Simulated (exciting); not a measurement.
# The In L₃ edge of InCl: the core exciton

InCl in the orthorhombic space group Cmcm, with a = 4.327 Å, b = 12.215 Å and c = 4.434 Å. The absorbing In atom has five Cl at 2.82 to 3.16 Å and two In at 3.48 Å as nearest neighbours. The all-electron program exciting solved the Bethe–Salpeter equation for the In L₃ edge on LDA bands, with 40 empty bands on 3 × 3 × 3 k-points and a Lorentzian half width of 1.32 eV. One curve leaves out the interaction between the excited electron and the core hole.

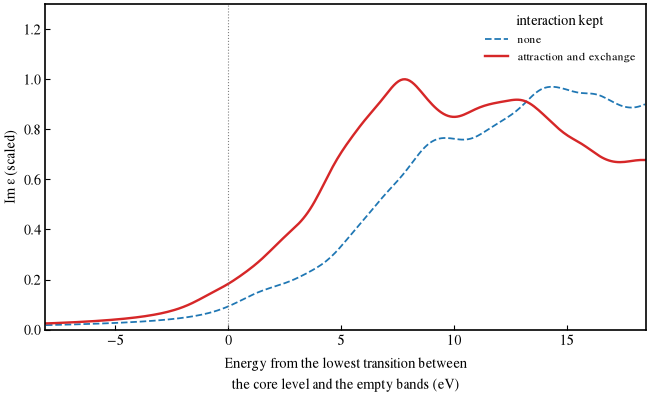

In the range drawn the curve without any interaction is highest at 14.3 eV, the one with the full interaction at 7.8 eV. Of the absorption drawn, the part below 3 eV rises from 6 to 10 %. The first bright line lies 0.8 eV below the plot's zero: there the electron is bound to the core hole, though the broadening merges the line with its neighbours. On 27 k-points such energies aren't converged. Leaving out the exchange part of the interaction changes the curve by at most 1 % of its height. Fine structure above the first lines is partly a ripple of the mesh. The computed onset is no measured edge energy, so only energy differences are shown. The run says nothing on whether this crystal structure is the stable one.

Measured cost of this study's runs, whether or not they are used above (exciting, LDA, LAPW, InCl, 4 atoms, k-mesh 3×3×3), on shared hosts:

| run | empty bands | hardware | runs | wall time |
| --- | --- | --- | --- | --- |
| SCF | – | 2 MPI ranks of Arm Neoverse V2 | 2 | 32 to 33 s each |
| core-level BSE | 40 | 2 MPI ranks of Arm Neoverse V2 | 1 | 22 min |
| independent-particle core spectrum, from stored matrix elements | 40 | 2 threads of Arm Neoverse V2 | 1 | 1.5 s |
| core-level BSE without exchange, from stored matrix elements | 40 | 2 threads of Arm Neoverse V2 | 1 | 54 s |

Each time is that of one step. Some steps read the files of earlier runs, which need not all be listed here.
